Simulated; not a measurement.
# Which transitions make the dielectric constant of GaN?

GaN, hexagonal, space group P6₃mc (No. 186), a = 3.180 Å and c = 5.166 Å. The response was computed with PBE, for independent particles, on a mesh of 9 × 9 × 5 k-points, with Gaussian lines of 0.17 eV full width. The field points along the optic axis.

All transitions between bands add to the electrons' share of the dielectric constant, ε∞, each weighted by the inverse of its energy.

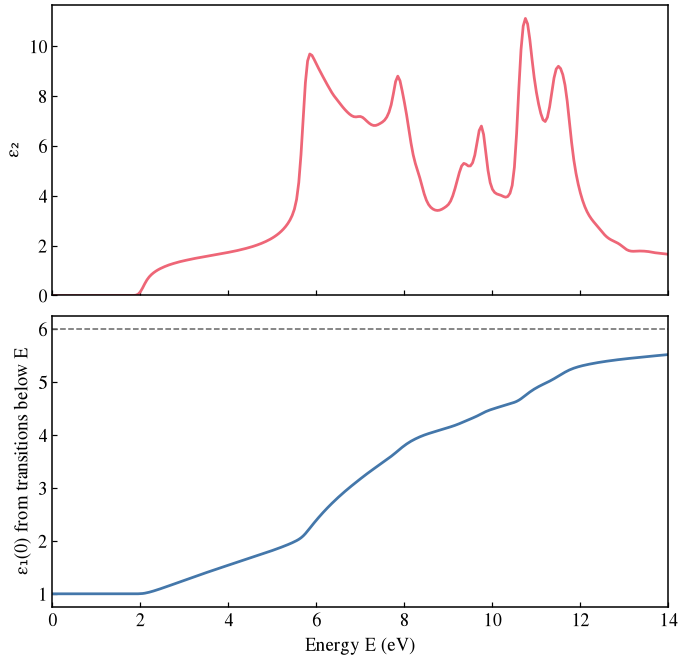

The lower curve adds up the transitions by ε₁(0) = 1 + (2/π) ∫ ε₂(E)/E dE, from zero to the energy on the axis. The dashed line marks where the run's own curve of ε₁ starts, 6.00. Half of what exceeds 1 is reached at 7.5 eV; transitions above 10 eV add 1.51. The integral ends at 5.52; the missing 0.48 belongs to transitions beyond the plot. Weighted with E instead of 1/E, the same integral counts electrons: up to 14 eV it comes to 4.7 electrons for each GaN.

Without local fields ε∞ as a rule comes out larger than with them. The attraction between electron and hole is left out; it would move strength to lower energies. PBE as a rule gives too small a gap, and with it too large a dielectric constant.

Cost of the run (SCF and optical response, PBE, GaN, 4 atoms, k-mesh 9×9×5, cutoff 420 eV, dense mesh 9×9×5): 25 s of wall time on 4 threads of Arm Neoverse V2, shared host.
